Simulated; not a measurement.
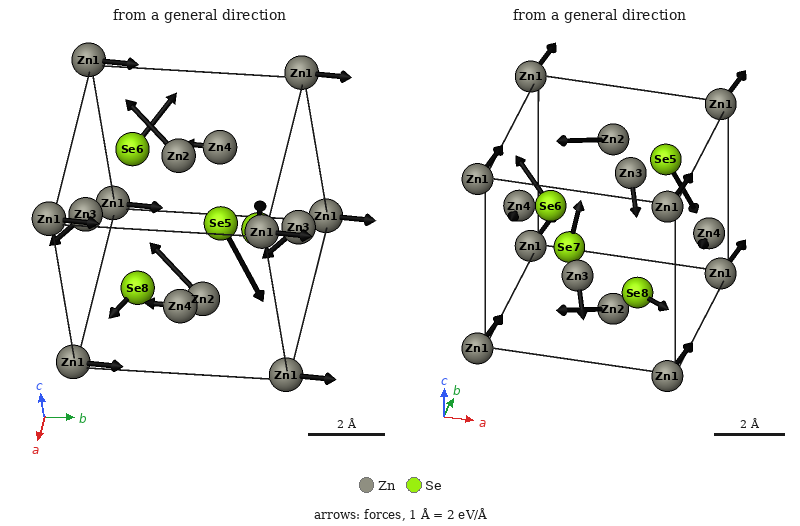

The crystal in a spheres-only representation, seen from two general directions. The lines enclose the simulation cell; boundary atoms appear with their images. The arrows are the computed forces on the atoms.

System: ZnSe. Run with DFT PBE, scalar-relativistic, plane waves, PAW and these settings: a basis cut at 420 eV, a 6×6×6 mesh of k-points, Gaussian smearing of 0.05 eV, no spin polarisation.

Question: Do the forces show a relaxed structure?

Answer: No. The atoms still feel forces of up to about 4.4 eV/Å, far above a usual threshold of 0.01 to 0.03 eV/Å.

Question: Which atom is pushed hardest?

Answer: Se5, about 4.4 eV/Å.

Question: How big are the forces on each element on average?

Answer: Mean magnitudes: about Zn 2.2 eV/Å, Se 2.8 eV/Å.

Source of the structure: a structure as deposited in the Crystallography Open Database. The cell was then strained or its atoms displaced on purpose. It went into a calculation with the program.

The PBE single point behind this (8 atoms in its input) took 79 s of wall time on 2 threads of Arm Neoverse V2, with a peak memory of 1.1 GiB. Launch command: `dft run input.yaml --threads 2 --pin off --max-ram 5120MiB --backend cpu --events-out ev --progress --plain --runs-dir out`. The host was shared, and the program was a development build.
